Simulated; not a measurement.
**Ca: a listed cell, distorted in several ways**

Aim: see how energy, forces, stress and gap of Ca answer to moves of single atoms, random distortions, further strains and shifts, swapped elements, distortions that keep the symmetry. Nothing is relaxed unless a step says so.

Method: DFT PBE, scalar-relativistic, plane waves, PAW.

**1. The structure to begin with**

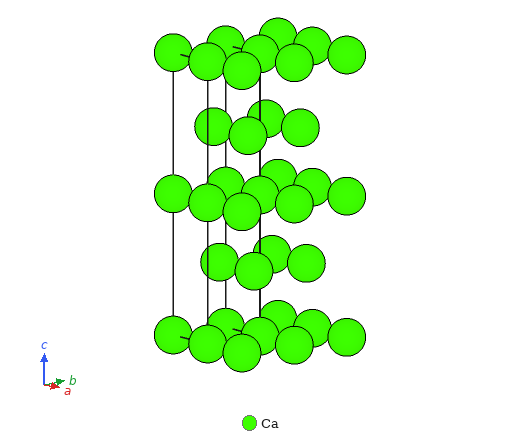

The starting structure, seen slightly off an axis (calcium green). 2×2×1 cells are drawn. Atoms on the faces are drawn again on the opposite ones.

Structure file:

```xyz
4
Lattice="3.9576 0.0000 0.0000 -1.9788 3.4273 0.0000 0.0000 0.0000 12.8694" Properties=species:S:1:pos:R:3 pbc="T T T"
Ca    0.0000    0.0000    0.0000
Ca    0.0000    2.2849    3.2174
Ca    0.0000    0.0000    6.4347
Ca    1.9788    1.1424    9.6521
```

The structure comes from the Materials Project (structure only).

**2. Substitution of an element, cell strained: Ca → Mg, first probe**

What differs from the listed cell: Mg takes all sites of Ca, and lengths are scaled by 0.881 as a first guess of the size; strain xx, yy, zz, yz, xz, xy = +1.7, +1.7, -1.3, +0.0, +0.0, +0.0 %.

input.yaml reads:

```yaml
crystal:
  lattice:
    - [3.5443186047, 0.0, 0.0]
    - [-1.7721593023, 3.0694699507, 0.0]
    - [0.0, 0.0, 11.1856181647]
  atoms:
    - { symbol: Mg, position: [0.0, 0.0, 0.0] }
    - { symbol: Mg, position: [0.33333333, 0.66666667, 0.25] }
    - { symbol: Mg, position: [0.0, 0.0, 0.5] }
    - { symbol: Mg, position: [0.66666667, 0.33333333, 0.75] }
basis:
  ecutwfc: 420
kpoints:
  mp_grid: { grid: [6, 6, 2] }
hamiltonian:
  xc: pbe
scf:
  occupations: { method: gaussian, width: 0.1 }
output:
  forces: true
  stress: true
  eigenvalues: true
```

Output, cut to the lines that bear on the results:

```text
[...]
SCF converged after 6 iterations
Free energy (F): -7694.402127 eV
[...]
E sigma→0 (E₀):  -7694.396438 eV
Entropy (-TS):   -0.011377 eV (-2.844 meV/atom)
Fermi energy:    3.535129 eV
[...]
--- Forces (eV/Å), atoms counted from 1 ---
  atom   1  Mg    -0.00000000     0.00000000     0.00000000
  atom   2  Mg     0.00000000     0.00000000    -0.00000000
  atom   3  Mg    -0.00000000     0.00000000     0.00000000
  atom   4  Mg     0.00000000    -0.00000000     0.00000000
[...]
--- Stress (GPa, compression-positive) ---
       -5.536974      -0.000000       0.000000
       -0.000000      -5.536974      -0.000000
        0.000000      -0.000000      -5.563969
  P = ⅓ Tr σ = -5.5460 GPa (-55.460 kbar)
--- Band table (eV; the first three rows and the last of 14) ---
  k-point 0: bands = ["-72.8302", "-72.8302", "-72.8214", "-72.8214", "-39.5892", "-39.5871", "-39.5802", "-39.5802", "-39.5801", "-39.5801", "-39.5750", "-39.5737", "-39.5737", "-39.5736", "-39.5736", "-39.5729", "-2.2056", "-1.0110", "-0.9980", "2.4834", "2.5743", "8.2030", "8.2117", "12.3711"]
[...]
```

It took 1.8 s on 1 thread of an x86-64 CPU, shared host; peak memory 0.38 GiB.

**3. Substitution of an element, cell strained: Ca → Mg**

Changes to input.yaml since step 2:

```diff
@@ -13,3 +13,3 @@
 kpoints:
-  mp_grid: { grid: [6, 6, 2] }
+  mp_grid: { grid: [15, 15, 4] }
 hamiltonian:
```

Output, cut to the lines that bear on the results:

```text
Warning: RAYON_NUM_THREADS=1 ignored (pool sized by the plan → 1); use --threads N
[...]
Pseudopotentials: kind: paw
Pseudopotential: Mg, paw, valence charge 10, recommended cutoff 420 eV (normal), Mg.paw
Functional definition: PBE
[...]
Crystal: 4 atoms, lattice volume = 121.690 Å³
Basis set: ecut = 420 eV, 2371 PW (Γ), exchange–correlation on 48×48×150 points (8 copies of the dense FFT grid, shifted against one another)
Bands: 24, of which v1, the nominal top of the filled ones, is band 20 counted from 1 (19 counted from 0)
Symmetry: 24 space group operations
Space group: P63/mmc (ITA 194), of the structure as read, at distance tolerance 5.0e-5 Å
k-points: 81 of 900
[...]
SCF iter   1: F=—  HF=-7694.537203 eV  |F-HF|=—  |Δ(HF+E_count)|=         —  Δρ=6.78e-4  dr2=7.66e-4  ethr=1.77e-3  ⟨swp⟩=5.9  Hψ=8845  notcnv=0
[...]
SCF iter   6: F=-7694.537230 eV  HF=-7694.537230 eV  |F-HF|=7.13e-9  |Δ(HF+E_count)|=   2.55e-8  Δρ=1.97e-6  dr2=3.45e-9  ethr=1.40e-10  ⟨swp⟩=3.0  Hψ=8065  notcnv=0
[...]
SCF converged after 6 iterations
Free energy (F): -7694.537230 eV
[...]
E sigma→0 (E₀):  -7694.532066 eV
Entropy (-TS):   -0.010329 eV (-2.582 meV/atom)
Fermi energy:    3.592882 eV
[...]
--- Forces (eV/Å), atoms counted from 1 ---
  atom   1  Mg    -0.00000000     0.00000000     0.00000000
  atom   2  Mg     0.00000000     0.00000000    -0.00000000
  atom   3  Mg    -0.00000000    -0.00000000     0.00000000
  atom   4  Mg     0.00000000    -0.00000000     0.00000000
[...]
--- Stress (GPa, compression-positive) ---
       -5.606871      -0.000000       0.000000
       -0.000000      -5.606871       0.000000
        0.000000       0.000000      -5.367173
  P = ⅓ Tr σ = -5.5270 GPa (-55.270 kbar)
--- Band table (eV; the first three rows and the last of 81) ---
[... band rows left out ...]
[...]
```

Run time: 6.3 s. Hardware: 1 thread of an x86-64 CPU, shared host; peak memory 0.5 GiB.

**4. One element swapped, cell strained: Ca → Be, first probe**

The change: Be takes all sites of Ca, and lengths are scaled by 0.727 as a first guess of the size; strain xx, yy, zz, yz, xz, xy = -3.1, -3.1, +5.9, +0.0, +0.0, +0.0 %.

input.yaml reads:

```yaml
crystal:
  lattice:
    - [2.7892270461, 0.0, 0.0]
    - [-1.394613523, 2.4155414788, 0.0]
    - [0.0, 0.0, 9.9125428618]
  atoms:
    - { symbol: Be, position: [0.0, 0.0, 0.0] }
    - { symbol: Be, position: [0.33333333, 0.66666667, 0.25] }
    - { symbol: Be, position: [0.0, 0.0, 0.5] }
    - { symbol: Be, position: [0.66666667, 0.33333333, 0.75] }
basis:
  ecutwfc: 420
kpoints:
  mp_grid: { grid: [9, 9, 2] }
hamiltonian:
  xc: pbe
scf:
  occupations: { method: gaussian, width: 0.1 }
output:
  forces: true
  stress: true
  eigenvalues: true
```

Output, cut to the lines that bear on the results:

```text
Warning: RAYON_NUM_THREADS=1 ignored (pool sized by the plan → 1); use --threads N
[...]
[... 1 set-up line as earlier in the session ...]
Pseudopotential: Be, paw, valence charge 2, recommended cutoff 420 eV (normal), Be.paw
[... 1 set-up line as earlier in the session ...]
[...]
Crystal: 4 atoms, lattice volume = 66.786 Å³
Basis set: ecut = 420 eV, 1329 PW (Γ), exchange–correlation on 40×40×144 points (8 copies of the dense FFT grid, shifted against one another)
Bands: 8, of which v1, the nominal top of the filled ones, is band 4 counted from 1 (3 counted from 0)
[... 1 set-up line as earlier in the session ...]
Space group: P63/mmc (ITA 194), of the structure as read, at distance tolerance 4.1e-5 Å
k-points: 24 of 162
[...]
SCF iter   1: F=—  HF=-366.191807 eV  |F-HF|=—  |Δ(HF+E_count)|=         —  Δρ=2.37e-3  dr2=4.52e-3  ethr=1.77e-3  ⟨swp⟩=4.5  Hψ=1364  notcnv=0
[...]
SCF iter   6: F=-366.191071 eV  HF=-366.191071 eV  |F-HF|=3.91e-11  |Δ(HF+E_count)|=   6.73e-9  Δρ=3.31e-7  dr2=4.72e-11  ethr=1.87e-10  ⟨swp⟩=1.6  Hψ=593  notcnv=0
[...]
SCF converged after 6 iterations
Free energy (F): -366.191071 eV
[...]
E sigma→0 (E₀):  -366.186794 eV
Entropy (-TS):   -0.008554 eV (-2.139 meV/atom)
Fermi energy:    2.472491 eV
[...]
--- Forces (eV/Å), atoms counted from 1 ---
  atom   1  Be     0.00000000     0.00000000     0.00000000
  atom   2  Be     0.00000000    -0.00000000     0.00000000
  atom   3  Be     0.00000000    -0.00000000     0.00000000
  atom   4  Be     0.00000000     0.00000000     0.00000000
[...]
--- Stress (GPa, compression-positive) ---
      -26.298166      -0.000000       0.000000
       -0.000000     -26.298166      -0.000000
        0.000000      -0.000000     -20.368878
  P = ⅓ Tr σ = -24.3217 GPa (-243.217 kbar)
--- Band table (eV; the first three rows and the last of 24) ---
  k-point 0: bands = ["-4.8811", "-3.5801", "-3.5776", "-0.0536", "0.7498", "6.6547", "6.6562", "12.1979"]
[...]
```

It took 0.76 s on 1 thread of an x86-64 CPU, shared host; peak memory 0.35 GiB.

**5. One element swapped, cell strained: Ca → Be**

Changes to input.yaml since step 4:

```diff
@@ -13,3 +13,3 @@
 kpoints:
-  mp_grid: { grid: [9, 9, 2] }
+  mp_grid: { grid: [18, 18, 4] }
 hamiltonian:
@@ -22 +22,2 @@
   eigenvalues: true
+  populations: true
```

Output, cut to the lines that bear on the results:

```text
Warning: RAYON_NUM_THREADS=1 ignored (pool sized by the plan → 1); use --threads N
[...]
[... 3 set-up lines as earlier in the session ...]
[...]
Crystal: 4 atoms, lattice volume = 66.786 Å³
Basis set: ecut = 420 eV, 1329 PW (Γ), exchange–correlation on 40×40×144 points (8 copies of the dense FFT grid, shifted against one another)
Bands: 8, of which v1, the nominal top of the filled ones, is band 4 counted from 1 (3 counted from 0)
[... 2 set-up lines as earlier in the session ...]
k-points: 111 of 1296
[...]
SCF iter   1: F=—  HF=-366.213343 eV  |F-HF|=—  |Δ(HF+E_count)|=         —  Δρ=2.27e-3  dr2=4.09e-3  ethr=1.77e-3  ⟨swp⟩=4.6  Hψ=6345  notcnv=0
[...]
SCF converged after 6 iterations
Free energy (F): -366.212688 eV
[...]
E sigma→0 (E₀):  -366.208681 eV
Entropy (-TS):   -0.008015 eV (-2.004 meV/atom)
Fermi energy:    2.486892 eV
[...]
--- Forces (eV/Å), atoms counted from 1 ---
  atom   1  Be    -0.00000000     0.00000000     0.00000000
  atom   2  Be     0.00000000    -0.00000000     0.00000000
  atom   3  Be     0.00000000     0.00000000    -0.00000000
  atom   4  Be    -0.00000000     0.00000000     0.00000000
[...]
--- Stress (GPa, compression-positive) ---
      -25.994936      -0.000000      -0.000000
       -0.000000     -25.994936       0.000000
       -0.000000       0.000000     -21.089605
  P = ⅓ Tr σ = -24.3598 GPa (-243.598 kbar)
--- Band table (eV; the first three rows and the last of 111) ---
  k-point 0: bands = ["-4.8813", "-3.5809", "-3.5773", "-0.0530", "0.7487", "6.6537", "6.6569", "12.1982"]
[...]
--- Löwdin populations: 4 sites ---
  site symbol       q [e]
     0     Be      1.2867
     1     Be      1.3012
     2     Be      1.2867
     3     Be      1.3012
  spilling = 0.353014 (of n_electrons = 8.000000)
```

Wall time 4.2 s (1 thread of an x86-64 CPU, shared host); peak memory 0.4 GiB.

By site:

```csv
atom,Löwdin electrons
Be1,1.29
Be2,1.30
Be3,1.29
Be4,1.30
```

The Löwdin counts miss 2.82 of the 8 electrons, which the atomic orbitals do not span, so they are no charges.

**6. One atom moved**

Against the listed cell: atom 3 (Ca) moved by 0.15 Å.

input.yaml reads:

```yaml
crystal:
  lattice:
    - [3.9575547823, 0.0, 0.0]
    - [-1.9787773911, 3.4273429783, 0.0]
    - [0.0, 0.0, 12.86942104]
  atoms:
    - { symbol: Ca, position: [0.0, 0.0, 0.0] }
    - { symbol: Ca, position: [0.33333333, 0.66666667, 0.25] }
    - { symbol: Ca, position: [-0.0106019621, -0.0402965215, 0.5034733497] }
    - { symbol: Ca, position: [0.66666667, 0.33333333, 0.75] }
basis:
  ecutwfc: 420
kpoints:
  mp_grid: { grid: [12, 12, 4] }
hamiltonian:
  xc: pbe
scf:
  occupations: { method: gaussian, width: 0.1 }
output:
  forces: true
  stress: true
  eigenvalues: true
```

Output, cut to the lines that bear on the results:

```text
Warning: RAYON_NUM_THREADS=1 ignored (pool sized by the plan → 1); use --threads N
[...]
[... 1 set-up line as earlier in the session ...]
Pseudopotential: Ca, paw, valence charge 10, recommended cutoff 420 eV (normal), Ca.paw
[... 1 set-up line as earlier in the session ...]
[...]
Crystal: 4 atoms, lattice volume = 174.560 Å³
Basis set: ecut = 420 eV, 3475 PW (Γ), exchange–correlation on 54×54×180 points (8 copies of the dense FFT grid, shifted against one another)
Bands: 24, of which v1, the nominal top of the filled ones, is band 20 counted from 1 (19 counted from 0)
Symmetry: 1 space group operations
Space group: P1 (ITA 1), of the structure as read, at distance tolerance 5.6e-5 Å
k-points: 292 of 576 (time reversal used)
[...]
SCF iter   1: F=—  HF=-7267.421492 eV  |F-HF|=—  |Δ(HF+E_count)|=         —  Δρ=1.22e-3  dr2=5.14e-3  ethr=1.77e-3  ⟨swp⟩=6.7  Hψ=32461  notcnv=0
[...]
SCF iter   6: F=-7267.422985 eV  HF=-7267.422985 eV  |F-HF|=5.91e-9  |Δ(HF+E_count)|=   5.16e-8  Δρ=3.86e-6  dr2=5.08e-8  ethr=2.50e-10  ⟨swp⟩=8.1  Hψ=35556  notcnv=0
[...]
SCF converged after 6 iterations
Free energy (F): -7267.422985 eV
[...]
E sigma→0 (E₀):  -7267.409494 eV
Entropy (-TS):   -0.026981 eV (-6.745 meV/atom)
Fermi energy:    4.752929 eV
[...]
--- Forces (eV/Å), atoms counted from 1 ---
  atom   1  Ca     0.00034099    -0.00125874     0.00482331
  atom   2  Ca     0.00871670    -0.02278040     0.03050370
  atom   3  Ca    -0.01513378     0.05674418    -0.07664959
  atom   4  Ca     0.00607611    -0.03270509     0.04132633
[...]
--- Stress (GPa, compression-positive) ---
       -0.614871       0.003921      -0.008299
        0.003921      -0.599667      -0.026696
       -0.008299      -0.026696      -0.319937
  P = ⅓ Tr σ = -0.5115 GPa (-5.115 kbar)
--- Band table (eV; the first three rows and the last of 292) ---
[... band rows left out ...]
[...]
```

It took 70 s on 1 thread of an x86-64 CPU, shared host; peak memory 1.1 GiB.

[end of part 1 of 2]
